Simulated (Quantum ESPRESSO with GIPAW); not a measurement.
# NaHCO₃: ¹³C shift tensor and powder pattern

NaHCO₃ (space group P2₁/c, No. 14). The magnetic shielding tensors come from a GIPAW calculation (PBEsol, Quantum ESPRESSO), with the atoms as given. A straight line, fitted to 5 measured shifts of other solids with a scatter of 0.8 ppm, turns shielding into shift; the zero is tetramethylsilane. The plot shows what the C site would give in a powder that doesn't spin, from the shielding tensor alone; couplings to other nuclei are left out, and 1.5 ppm of broadening is added.

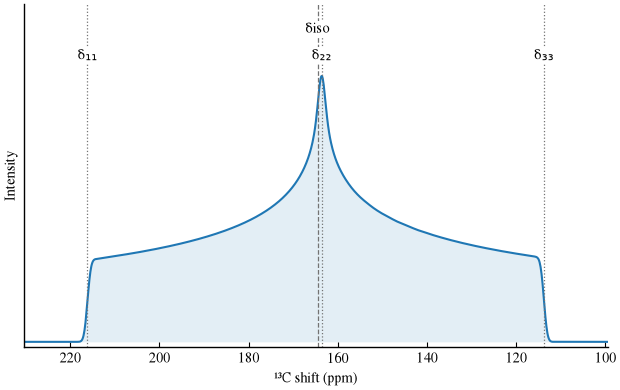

Each C atom has three O at 1.27 to 1.29 Å. The pattern's two ends give δ₁₁ = 216.1 ppm and δ₃₃ = 113.8 ppm, its peak δ₂₂ = 163.6 ppm. The span is 102.3 ppm and the skew −0.03. Fast spinning at the magic angle would gather all this into one line at the mean, 164.5 ppm. The most shielded direction (δ₃₃) stands at right angles to the plane of the three O neighbours.

The run (Quantum ESPRESSO's gipaw.x, NMR shieldings, PBEsol, NaHCO3, 24 atoms, k-mesh 4×2×2, cutoff 75 Ry) took 32 min on 4 MPI ranks of Arm Neoverse V1, shared host. The earlier runs whose files it reads are not counted.

[This study's Quantum ESPRESSO runs used a patched development version (8.0dev).]
